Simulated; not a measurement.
## Geometry relaxation, with input and output: Ga3As3N (part 1 of 4)

System: Ga3As3N (slab, 7 atoms in the cell).
Method: DFT PBEsol, scalar-relativistic, plane waves, PAW, spin-polarised.

The structure derives from an entry of the Crystallography Open Database. The input holds or restrains some coordinates. Forces given for the steps count only the free coordinates. It belongs to a series of runs on one base structure; here: N put at a bridge As-As site. Figures and captions count atoms from 1; the log counts them from 0 in places.

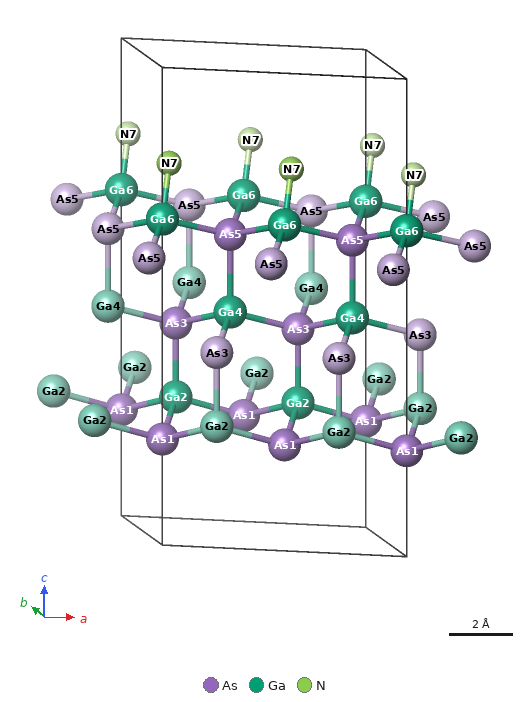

**Figure 1.** The starting structure (ball-and-stick view of the 2 × 1 repeat of the cell, with the vacuum cut short, seen slightly off an axis; neighbours outside the cell are drawn fainter; atoms are numbered from 1 in the order of the input). An atom can appear more than once, as a periodic image. Near neighbours in the periodic cell (some may lie outside the picture): As has 3 Ga at 2.45 Å; Ga has 4 As at 2.43 to 2.57 Å; As has 4 Ga at 2.42 to 2.57 Å; Ga has 3 As at 2.42 Å and 1 N at 1.94 Å; N has 1 Ga at 1.94 Å.

**Input file**
```yaml
crystal:
  lattice:
    - [4.0010046536, 0.0, 0.0]
    - [-2.0005023268, 3.4649716707, 0.0]
    - [0.0, 0.0, 26.3503148948]
  atoms:
    - { symbol: As, position: [0.0, 0.0, 0.3225767903] }
    - { symbol: Ga, position: [0.3333333333, 0.6666666667, 0.3535707901] }
    - { symbol: As, position: [0.3333333333, 0.6666666667, 0.4465527895] }
    - { symbol: Ga, position: [0.6666666667, 0.3333333333, 0.4755227794] }
    - { symbol: As, position: [0.6666666667, 0.3333333333, 0.5731777138] }
    - { symbol: Ga, position: [0.0, 0.0, 0.6001331471] }
    - { symbol: "N", position: [0.1666666667, 0.3333333333, 0.6593354756], spin: 3.0 }
basis:
  ecutwfc: 420
kpoints:
  mp_grid: { grid: [9, 9, 1] }
hamiltonian:
  xc: pbesol
scf:
  occupations: { method: gaussian, width: 0.05 }
output:
  forces: true
  eigenvalues: true
  populations: true
  write_density: true
  write_potential: true
  elf: true
  volumetric_format: npy
magnetization:
  spin_polarized: true
relax:
  adjacent_minimum: "off"
  f_tol: 0.03
  max_steps: 70
  constraints: [{ sites: [0, 1, 2] }]
efield:
  axis: 3
  dipole_correction: true
  ramp_width: 0.04
```

Launch command:
```bash
dft run input.yaml --threads 2 --pin off --max-ram 5120MiB --backend cpu --events-out ev --progress --plain --runs-dir out
```

**What the program printed**
```
Engine: dft, x86_64-unknown-linux-gnu
Pseudopotentials: kind: paw
Pseudopotential: As, paw, valence charge 15, recommended cutoff 420 eV (normal), As.paw
Pseudopotential: Ga, paw, valence charge 13, recommended cutoff 420 eV (normal), Ga.paw
Pseudopotential: N, paw, valence charge 5, recommended cutoff 420 eV (normal), N.paw
Functional definition: PBEsol
  exchange = pbesol_x
  correlation = pbesol_c
Crystal: 7 atoms, lattice volume = 365.304 Å³
Basis set: ecut = 420 eV, 7193 PW (Γ), exchange–correlation on 54×54×360 points (8 copies of the dense FFT grid, shifted against one another)
Bands: 56, of which v1, the nominal top of the filled ones, is band 45 counted from 1 (44 counted from 0)
Symmetry: 2 space group operations
k-points: 25 of 81 (time reversal used)
Non-local potential: As, projectors of the file, l = 0: 2, l = 1: 2, l = 2: 3, l = 3: 1
Non-local potential: Ga, projectors of the file, l = 0: 2, l = 1: 2, l = 2: 3, l = 3: 1
Non-local potential: N, projectors of the file, l = 0: 2, l = 1: 2, l = 2: 1
PAW form: soft (Blöchl's): semilocal exchange-correlation on the pseudo side does not see the compensation charge
PAW frozen core: As, regenerated for the run's functional, and the local potential with it (the file was generated under x = pbe(κ = 0.804, μ = 0.2195149727645171), c = pbe(β = 0.06672455060314922))
PAW frozen core: Ga, regenerated for the run's functional, and the local potential with it (the file was generated under x = pbe(κ = 0.804, μ = 0.2195149727645171), c = pbe(β = 0.06672455060314922))
PAW frozen core: N, regenerated for the run's functional, and the local potential with it (the file was generated under x = pbe(κ = 0.804, μ = 0.2195149727645171), c = pbe(β = 0.06672455060314922))
PAW one-centre angular grid: As, 590 points (default); XC on 64 Gauss nodes
PAW one-centre angular grid: Ga, 590 points (default); XC on 64 Gauss nodes
PAW one-centre angular grid: N, 110 points (default); XC on 64 Gauss nodes
Initial density: superposition of atomic densities (neutral atoms: chi_scale 0, normalization atom)
Starting moments: Σ|m| = 3 μB on 1 of 7 sites
Initial wavefunctions: pseudopotential atomic-orbital guess
Functional: x = pbesol(κ = 0.804, μ = 0.12345679012345678), c = pbesol(β = 0.046)
SCF iter   1: F=—  HF=-26043.455411 eV  |F-HF|=—  |Δ(HF+E_count)|=         —  Δρ=2.23e-2 (↑1.19e-2 ↓2.23e-2)  dr2=3.06e0  dr2_m=5.23e-1  M=2.011 μB ∫|m|=2.338 μB  β_m=0.30  ethr=3.10e-3  p=0.000 e·Å  D=8.81e-6 V/Å  ΔV_dip=-0.00 eV  dr2_dipole=9.55e-2  V_vac-E_F(+/−)=6.73/6.73 eV  ⟨swp⟩=7.1  Hψ=11925  notcnv=0  defer=11
efield: sawtooth ramp at fractional position 0.9710 (placed from the atoms, in the widest stretch of the axis that holds none; the zero of the levels goes with the place), width 0.0400; the density the first Hamiltonian is built on has a dipole p = 0.000 e·Å; the dipole correction subtracts the counter field D = 8.81e-6 V/Å, which shifts the + side's vacuum level by -0.00 eV against the − side's; the planar-averaged density in the ramp window peaks in size at 7.8e-6 e/Å³
preconditioner: auto → LDOS  [metal: Δε(μ)=0.023 eV  Ē_g=13.816 eV  σ=0.050 eV  W_gap=0.26  n_scr=72 (ndim 8)  ℏωp=14.9 eV  f_vac=0.561  D(μ)=4.11/eV (n_scr^D=10)]
spin=Collinear: LDOS preconditioning applied to the charge; magnetization (m = ρ↑ − ρ↓) channel mixes plain (no charge-response kernel on spin).
SCF iter   2: F=—  HF=-26043.405122 eV  |F-HF|=—  |Δ(HF+E_count)|=   5.03e-2  Δρ=1.76e-2 (↑8.02e-3 ↓1.76e-2)  dr2=2.15e0  dr2_m=3.18e-1  M=1.919 μB ∫|m|=2.282 μB  β_m=0.30  ethr=3.10e-3  p=0.000 e·Å  D=2.42e-4 V/Å  ΔV_dip=-0.01 eV  dr2_dipole=3.76e-1  V_vac-E_F(+/−)=6.60/6.60 eV  ⟨swp⟩=2.0  Hψ=3557  notcnv=0  defer=257  κ⁻¹=1.0e0(r=1)
SCF iter   3: F=—  HF=-26043.381839 eV  |F-HF|=—  |Δ(HF+E_count)|=   2.33e-2  Δρ=1.27e-2 (↑5.54e-3 ↓1.27e-2)  dr2=1.32e0  dr2_m=1.74e-1  M=1.876 μB ∫|m|=2.283 μB  β_m=0.30  ethr=2.41e-3  p=-0.010 e·Å  D=-4.87e-3 V/Å  ΔV_dip=0.13 eV  dr2_dipole=3.94e-1  V_vac-E_F(+/−)=6.59/6.46 eV  ⟨swp⟩=2.0  Hψ=2816  notcnv=0  defer=257  κ⁻¹=1.2e-1(r=2)
SCF iter   4: F=—  HF=-26043.325114 eV  |F-HF|=—  |Δ(HF+E_count)|=   5.67e-2  Δρ=5.01e-3 (↑5.01e-3 ↓4.20e-3)  dr2=3.80e-2  dr2_m=6.53e-2  M=1.977 μB ∫|m|=2.337 μB  β_m=0.30  ethr=1.48e-3  p=-0.058 e·Å  D=-2.88e-2 V/Å  ΔV_dip=0.76 eV  dr2_dipole=4.80e-3  V_vac-E_F(+/−)=6.83/6.07 eV  ⟨swp⟩=2.2  Hψ=3391  notcnv=0  defer=259  κ⁻¹=3.6e-4(r=3)
SCF iter   5: F=—  HF=-26043.348520 eV  |F-HF|=—  |Δ(HF+E_count)|=   2.34e-2  Δρ=3.83e-3 (↑3.56e-3 ↓3.83e-3)  dr2=1.14e-2  dr2_m=4.43e-2  M=1.935 μB ∫|m|=2.316 μB  β_m=0.30  ethr=4.27e-5  p=-0.067 e·Å  D=-3.33e-2 V/Å  ΔV_dip=0.88 eV  dr2_dipole=4.74e-3  V_vac-E_F(+/−)=6.81/5.93 eV  ⟨swp⟩=2.0  Hψ=4699  notcnv=0  defer=261  κ⁻¹=1.8e-4(r=4)
SCF iter   6: F=—  HF=-26043.362512 eV  |F-HF|=—  |Δ(HF+E_count)|=   1.40e-2  Δρ=3.14e-3 (↑2.73e-3 ↓3.14e-3)  dr2=9.41e-3  dr2_m=2.85e-2  M=1.905 μB ∫|m|=2.312 μB  β_m=0.30  ethr=1.28e-5  p=-0.074 e·Å  D=-3.68e-2 V/Å  ΔV_dip=0.97 eV  dr2_dipole=5.50e-3  V_vac-E_F(+/−)=6.84/5.87 eV  ⟨swp⟩=2.0  Hψ=4003  notcnv=0  defer=261  κ⁻¹=1.8e-4(r=5)
SCF iter   7: F=—  HF=-26043.371490 eV  |F-HF|=—  |Δ(HF+E_count)|=   8.98e-3  Δρ=2.36e-3 (↑2.20e-3 ↓2.36e-3)  dr2=1.98e-3  dr2_m=1.72e-2  M=1.890 μB ∫|m|=2.311 μB  β_m=0.30  ethr=1.06e-5  p=-0.084 e·Å  D=-4.17e-2 V/Å  ΔV_dip=1.10 eV  dr2_dipole=1.18e-3  V_vac-E_F(+/−)=6.89/5.79 eV  ⟨swp⟩=2.0  Hψ=3411  notcnv=0  defer=261  κ⁻¹=5.9e-5(r=6)
SCF iter   8: F=—  HF=-26043.377312 eV  |F-HF|=—  |Δ(HF+E_count)|=   5.82e-3  Δρ=1.79e-3 (↑1.79e-3 ↓1.78e-3)  dr2=2.62e-4  dr2_m=1.06e-2  M=1.875 μB ∫|m|=2.312 μB  β_m=0.30  ethr=2.23e-6  p=-0.094 e·Å  D=-4.64e-2 V/Å  ΔV_dip=1.22 eV  dr2_dipole=5.89e-5  V_vac-E_F(+/−)=6.93/5.71 eV  ⟨swp⟩=2.0  Hψ=3799  notcnv=0  defer=261  κ⁻¹=3.8e-6(r=7)
SCF iter   9: F=—  HF=-26043.381169 eV  |F-HF|=—  |Δ(HF+E_count)|=   3.86e-3  Δρ=1.66e-3 (↑1.34e-3 ↓1.66e-3)  dr2=2.55e-3  dr2_m=7.49e-3  M=1.850 μB ∫|m|=2.312 μB  β_m=1.20  ethr=2.95e-7  p=-0.095 e·Å  D=-4.71e-2 V/Å  ΔV_dip=1.24 eV  dr2_dipole=1.32e-3  V_vac-E_F(+/−)=6.93/5.69 eV  ⟨swp⟩=2.5  Hψ=4075  notcnv=0  defer=261
Mixer restart at iter 9: flushing history
spin-set hold released at iteration 9 (site moments contracting): the magnetisation degrees of freedom join the quasi-Newton model from the next iteration; the mixer history was flushed
SCF iter  10: F=—  HF=-26043.387826 eV  |F-HF|=—  |Δ(HF+E_count)|=   6.66e-3  Δρ=7.34e-4 (↑4.56e-4 ↓7.34e-4)  dr2=2.03e-2  dr2_m=6.83e-4  M=1.770 μB ∫|m|=2.330 μB  β_m=0.36  ethr=2.95e-7  p=-0.096 e·Å  D=-4.74e-2 V/Å  ΔV_dip=1.25 eV  dr2_dipole=1.11e-2  V_vac-E_F(+/−)=6.93/5.68 eV  ⟨swp⟩=3.1  Hψ=5276  notcnv=0  defer=261  recentre
density mixer auto → msr1: a metal under ldos (density of states about μ 0.64 of a free-electron gas's, 72 screened modes)
SCF iter  11: F=—  HF=-26043.383968 eV  |F-HF|=—  |Δ(HF+E_count)|=   3.86e-3  Δρ=1.39e-3 (↑1.05e-3 ↓1.39e-3)  dr2=5.00e-3  dr2_m=4.91e-3  M=1.829 μB ∫|m|=2.315 μB  β_m=0.68  ethr=2.95e-7  p=-0.096 e·Å  D=-4.74e-2 V/Å  ΔV_dip=1.25 eV  dr2_dipole=2.75e-3  V_vac-E_F(+/−)=6.94/5.69 eV  ⟨swp⟩=3.0  Hψ=4982  notcnv=0  defer=258
SCF iter  12: F=—  HF=-26043.387764 eV  |F-HF|=—  |Δ(HF+E_count)|=   3.80e-3  Δρ=6.07e-4 (↑5.18e-4 ↓6.07e-4)  dr2=3.98e-3  dr2_m=9.91e-4  M=1.782 μB ∫|m|=2.324 μB  β_m=0.84  ethr=2.95e-7  p=-0.100 e·Å  D=-4.96e-2 V/Å  ΔV_dip=1.31 eV  dr2_dipole=2.20e-3  V_vac-E_F(+/−)=6.98/5.67 eV  ⟨swp⟩=3.0  Hψ=4535  notcnv=0  defer=257
SCF iter  13: F=—  HF=-26043.389220 eV  |F-HF|=—  |Δ(HF+E_count)|=   1.46e-3  Δρ=3.09e-4 (↑3.09e-4 ↓2.63e-4)  dr2=2.71e-3  dr2_m=1.46e-4  M=1.730 μB ∫|m|=2.354 μB  β_m=0.70  ethr=2.95e-7  p=-0.103 e·Å  D=-5.12e-2 V/Å  ΔV_dip=1.35 eV  dr2_dipole=1.22e-3  V_vac-E_F(+/−)=6.99/5.64 eV  ⟨swp⟩=2.9  Hψ=5068  notcnv=0  defer=257
SCF iter  14: F=—  HF=-26043.389130 eV  |F-HF|=—  |Δ(HF+E_count)|=   9.01e-5  Δρ=2.33e-4 (↑2.33e-4 ↓1.43e-4)  dr2=1.13e-3  dr2_m=9.71e-5  M=1.711 μB ∫|m|=2.367 μB  β_m=0.85  ethr=2.95e-7  p=-0.105 e·Å  D=-5.18e-2 V/Å  ΔV_dip=1.37 eV  dr2_dipole=4.71e-4  V_vac-E_F(+/−)=7.00/5.64 eV  ⟨swp⟩=2.0  Hψ=4355  notcnv=0  defer=255
SCF iter  15: F=—  HF=-26043.389505 eV  |F-HF|=—  |Δ(HF+E_count)|=   3.75e-4  Δρ=1.90e-4 (↑1.90e-4 ↓1.09e-4)  dr2=7.54e-4  dr2_m=5.38e-5  M=1.657 μB ∫|m|=2.405 μB  β_m=0.54  ethr=2.95e-7  p=-0.106 e·Å  D=-5.26e-2 V/Å  ΔV_dip=1.39 eV  dr2_dipole=2.88e-4  V_vac-E_F(+/−)=7.01/5.62 eV  ⟨swp⟩=2.1  Hψ=4178  notcnv=0  defer=255
SCF iter  16: F=—  HF=-26043.389766 eV  |F-HF|=—  |Δ(HF+E_count)|=   2.61e-4  Δρ=1.16e-4 (↑1.16e-4 ↓8.99e-5)  dr2=5.93e-4  dr2_m=1.21e-5  M=1.580 μB ∫|m|=2.464 μB  β_m=0.75  ethr=2.95e-7  p=-0.109 e·Å  D=-5.41e-2 V/Å  ΔV_dip=1.43 eV  dr2_dipole=2.14e-4  V_vac-E_F(+/−)=7.01/5.58 eV  ⟨swp⟩=2.5  Hψ=4382  notcnv=0  defer=255
SCF iter  17: F=—  HF=-26043.389405 eV  |F-HF|=—  |Δ(HF+E_count)|=   3.61e-4  Δρ=1.51e-4 (↑1.09e-4 ↓1.51e-4)  dr2=2.36e-4  dr2_m=4.96e-5  M=1.509 μB ∫|m|=2.521 μB  β_m=0.88  ethr=2.95e-7  p=-0.113 e·Å  D=-5.59e-2 V/Å  ΔV_dip=1.47 eV  dr2_dipole=5.66e-5  V_vac-E_F(+/−)=7.01/5.54 eV  ⟨swp⟩=2.5  Hψ=4529  notcnv=0  defer=255
SCF iter  18: F=—  HF=-26043.389716 eV  |F-HF|=—  |Δ(HF+E_count)|=   3.12e-4  Δρ=4.59e-5 (↑4.59e-5 ↓4.29e-5)  dr2=6.65e-5  dr2_m=2.02e-6  M=1.595 μB ∫|m|=2.454 μB  β_m=0.78  ethr=2.65e-7  p=-0.110 e·Å  D=-5.45e-2 V/Å  ΔV_dip=1.44 eV  dr2_dipole=4.06e-7  V_vac-E_F(+/−)=7.01/5.58 eV  ⟨swp⟩=2.7  Hψ=4496  notcnv=0  defer=255
SCF iter  19: F=—  HF=-26043.389711 eV  |F-HF|=—  |Δ(HF+E_count)|=   5.55e-6  Δρ=3.19e-5 (↑3.19e-5 ↓2.62e-5)  dr2=2.39e-5  dr2_m=1.39e-6  M=1.593 μB ∫|m|=2.455 μB  β_m=0.75  ethr=7.47e-8  p=-0.110 e·Å  D=-5.46e-2 V/Å  ΔV_dip=1.44 eV  dr2_dipole=1.05e-6  V_vac-E_F(+/−)=7.01/5.58 eV  ⟨swp⟩=2.0  Hψ=4296  notcnv=0  defer=252
SCF iter  20: F=-26043.389711 eV  HF=-26043.389718 eV  |F-HF|=7.18e-6  |Δ(HF+E_count)|=   7.25e-6  Δρ=1.76e-5 (↑1.76e-5 ↓1.67e-5)  dr2=6.49e-6  dr2_m=3.20e-7  M=1.580 μB ∫|m|=2.465 μB  ethr=2.53e-8  p=-0.111 e·Å  D=-5.48e-2 V/Å  ΔV_dip=1.44 eV  dr2_dipole=1.20e-7  V_vac-E_F(+/−)=7.01/5.57 eV  ⟨swp⟩=20.6  Hψ=29172  notcnv=0
SCF 1 converged in 20 iterations: F = -26043.389711 eV  dr2 = 6.49e-6
  greatest PAW one-centre occupation: 0.999 electrons in one spin orbital (limit 2), on the As atom at site 0 (counted from 0), in its partial waves of l = 2
relax step   1: F+E_penalty+E_count = -26043.38971076 eV  Δ(F+E_penalty+E_count) = +0.000e0 eV  max|allowed force component| = 1.079e0 eV/Å  Δτ_max = 0.0000 Å  (20 SCF iters, dr2 threshold 2.25e-5 eV, accepted)
Initial density: handed on by an earlier stage of this run
Starting moments: Σ|m| = 3 μB on 1 of 7 sites; this step starts from the density that it was given
Initial wavefunctions: those handed on with the density
iter 1 solved again at ethr=5.25e-5 eV; its pass at ethr=3.10e-3 eV (dr2=4.67e-2 eV) is discarded
```

The PBEsol relaxation behind this (7 atoms in its input) took 10 min (wall time) on 2 threads of Intel Xeon 6975P-C (Granite Rapids), with a peak memory of 1.3 GiB. The host was shared, and the program was a development build.
